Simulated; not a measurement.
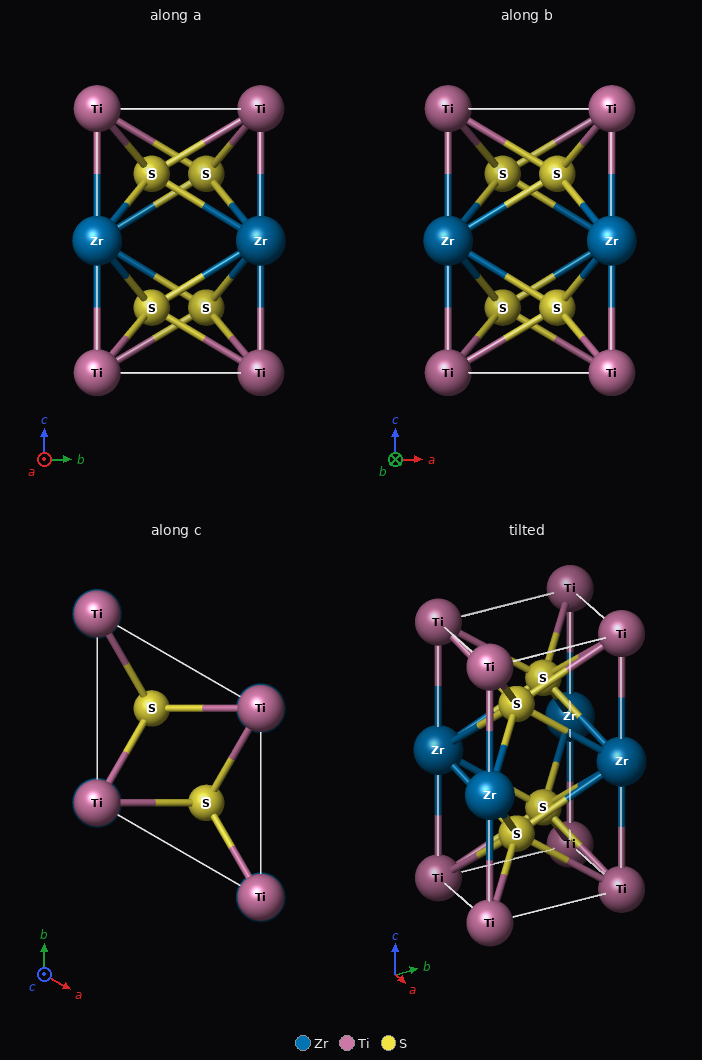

The figure gives a ball-and-stick picture of the atoms, viewed along the a axis, along the b axis, along the c axis and slightly off an axis. Lines trace the edges of the conventional unit cell.

Lattice parameters: a = 4.3443 Å, b = 4.3443 Å, c = 6.0708 Å, α = 90.000°, β = 90.000°, γ = 120.000°.

### Record the structure as a CIF with its space group and independent sites, with free fractional coordinates to two decimals.

```cif
data_structure
_symmetry_space_group_name_H-M 'P 6/m m m'
_symmetry_Int_Tables_number 191
_cell_length_a 4.3443
_cell_length_b 4.3443
_cell_length_c 6.0708
_cell_angle_alpha 90.000
_cell_angle_beta 90.000
_cell_angle_gamma 120.000
_cell_volume 99.22
loop_
_atom_site_label
_atom_site_type_symbol
_atom_site_symmetry_multiplicity
_atom_site_Wyckoff_symbol
_atom_site_fract_x
_atom_site_fract_y
_atom_site_fract_z
_atom_site_occupancy
Zr1 Zr 1 b 0.00 0.00 0.50 1
Ti1 Ti 1 a 0.00 0.00 0.00 1
S1 S 4 h 0.3333 0.6667 0.75 1
```

Provenance: a structure type filled with these elements by a generator (whether the compound takes this form wasn't checked). Earlier steps of the study, as a rule a relaxation of our own, may have changed the cell and positions, so they can lie some per cent off the listed ones. It went into a calculation with the program.

The PBE single point behind this (12 atoms in its input) took 51 s on one thread of AMD EPYC (Zen 3), with a peak memory of 0.67 GiB. The command was `dft run input.yaml --threads 1 --pin off --max-ram 2560MiB --backend cpu --events-out ev --progress --plain --runs-dir out`. The host was shared with other jobs. The program was a development build.
